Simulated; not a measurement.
# I on the O site in ZnO: how the atoms around it move

I on the O site in ZnO, a crystal with space group P6₃mc: neutral, in a supercell of 72 atoms whose total spin moment was set to 1 μB. The atoms were relaxed with r²SCAN.

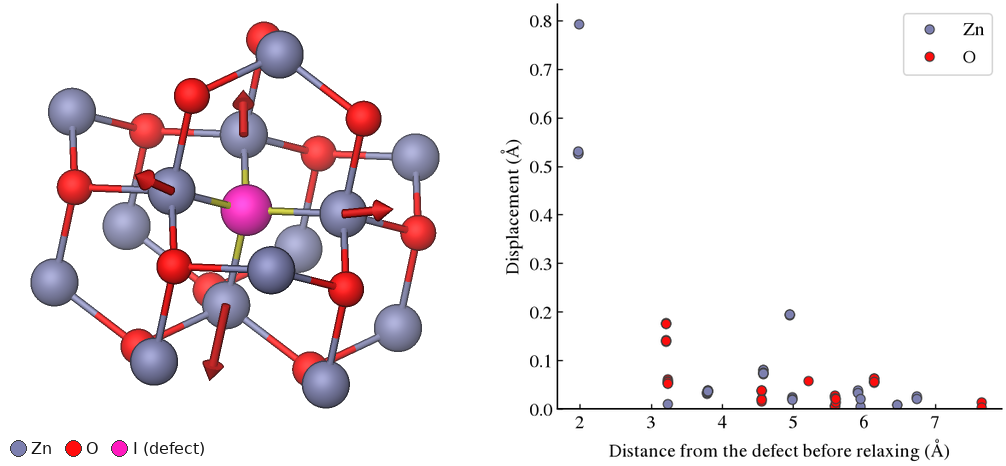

Left: the surroundings of the defect before relaxing, with arrows 2 times as long as the displacements. Right: how far each other atom moves.

The nearest neighbours of the I atom are four Zn. Their distance from it grows from 1.97 to 2.57 Å on average. They don't all do so alike: afterwards they lie between 2.55 and 2.63 Å away. I itself leaves the site's centre by 0.14 Å. The largest displacement of another atom is 0.79 Å; beyond 4.9 Å, half the shortest distance between a defect and its periodic image, no atom moves by more than 0.20 Å.

Run time: 6.3 min on 8 threads of Arm Neoverse V2, shared host (relaxation of atoms, r2SCAN, spin-polarised, Zn36IO35, 72 atoms, k-mesh 1×1×1, cutoff 500 eV).
